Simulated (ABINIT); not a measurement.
# Phonon dispersion of AlP

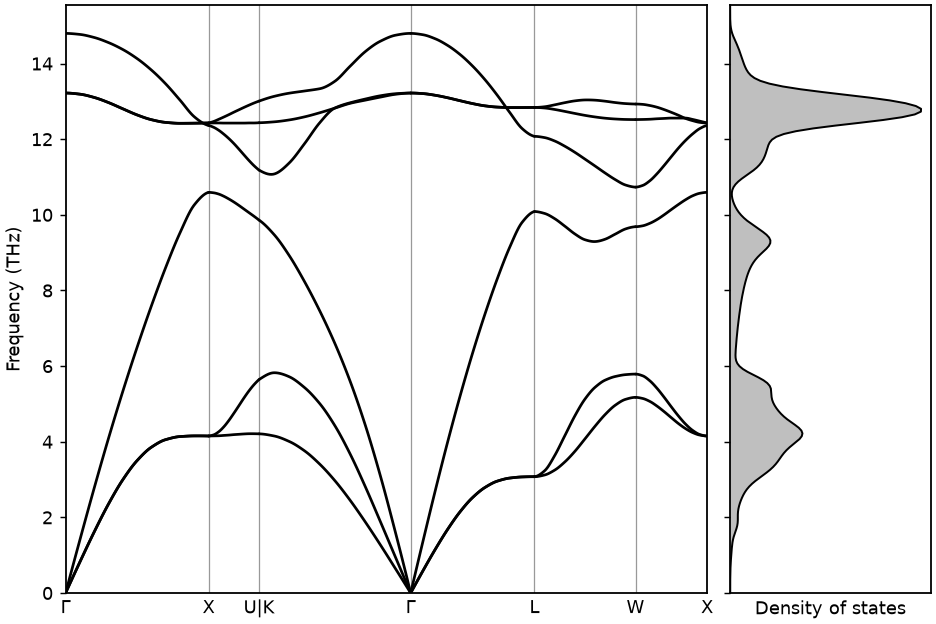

AlP (space group F4̄3m, No. 216), with a = 5.427 Å. The phonons were computed with LDA in ABINIT by linear response on a 4 × 4 × 4 mesh of wavevectors (a plane-wave cutoff of 490 eV and 8 × 8 × 8 k-points), at the computed lattice constants. The density of states is smoothed a little.

The primitive cell holds two atoms, which makes six branches: three acoustic ones and three optical ones. The slopes of the acoustic branches next to Γ give speeds of sound towards X of 4.5 km/s for the two transverse waves and 7.6 km/s for the longitudinal one. Along Γ–X, for example, the two lowest branches coincide: they are the transverse acoustic pair, which reaches 4.15 THz at X. With these modes the heat capacity at 300 K is 82 % of the Dulong–Petit value.

```
point                      frequencies (THz)
    Γ           0.00 (3×), 13.22 (2×), 14.80
    X    4.15 (2×), 10.59, 12.36, 12.43 (2×)
 U, K  4.21, 5.65, 9.86, 11.18, 12.44, 13.01
    L    3.08 (2×), 10.09, 12.08, 12.84 (2×)
    W  5.17, 5.79, 9.69, 10.73, 12.52, 12.93
```

Measured cost of this study's runs, whether or not they are used above (ABINIT, LDA, AlP, 2 atoms, k-mesh 8×8×8, cutoff 18 Ha), on shared hosts:

| run | q-mesh | hardware | wall time |
| --- | --- | --- | --- |
| single point | – | 2 MPI ranks of Arm Neoverse N1 | 6.9 s |
| phonons by linear response | 4×4×4 | 2 MPI ranks of Arm Neoverse N1 | 31 min |
| phonon dispersion | 4×4×4 | 1 thread of Arm Neoverse N1 | 1 s |

Each time is that of one step. Some steps read the files of earlier runs, which need not all be listed here.
